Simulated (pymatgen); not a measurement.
# Solving a cubic structure from its powder pattern

A compound of strontium and oxygen in the ratio 1 : 1, with a density of 5.09 g/cm³, gives this powder pattern with Cu Kα₁ radiation (1.5406 Å). What is its structure?

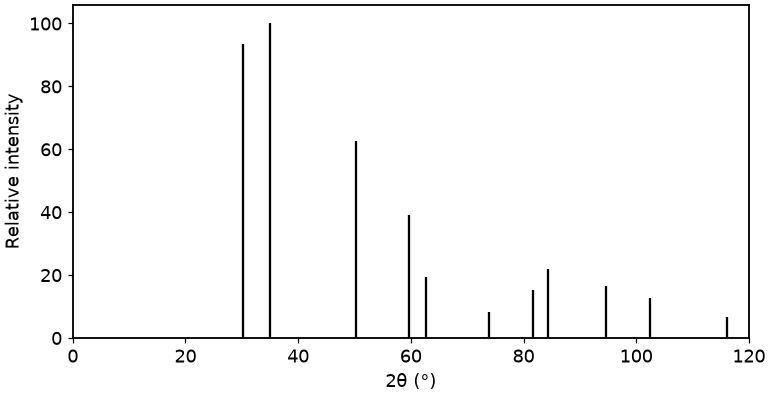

## Solution

1. With Cu Kα₁ radiation (1.5406 Å) the first seven lines stand at 2θ = 30.13°, 34.93°, 50.23°, 59.70°, 62.65°, 73.78° and 81.71°. Their sin² θ stand to each other as 3, 4, 8, 11, 12, 16 and 19, sums of three squares. Only lines with all indices odd or all even occur, so the lattice is face-centred cubic, with a = 5.133 Å.
2. A formula unit weighs 103.6 g/mol. With the density of 5.09 g/cm³ the cell holds ρa³N_A/M = 4.00 of them, so four.
3. Four strontium atoms on a face-centred lattice leave two likely places for the four oxygen atoms: halfway along the edges (rock salt) or at a quarter of the cell's diagonals (zinc blende). In rock salt the two kinds scatter in phase for (200) and in opposite phase for (111); in zinc blende it is (200) that they weaken. Counting electrons, (200) should have about 1.3 times the intensity of (111) in rock salt and 0.33 times in zinc blende. The pattern shows 1.1, so it is rock salt.

SrO has the rock salt structure, space group Fm3̄m, a = 5.133 Å. Each atom has six neighbours of the other kind at a/2 = 2.57 Å. (The pattern is a simulation.)

Cost of the run (pymatgen, X-ray powder pattern, SrO): 2.7 s of wall time on 1 thread of Arm Neoverse N1, shared host.
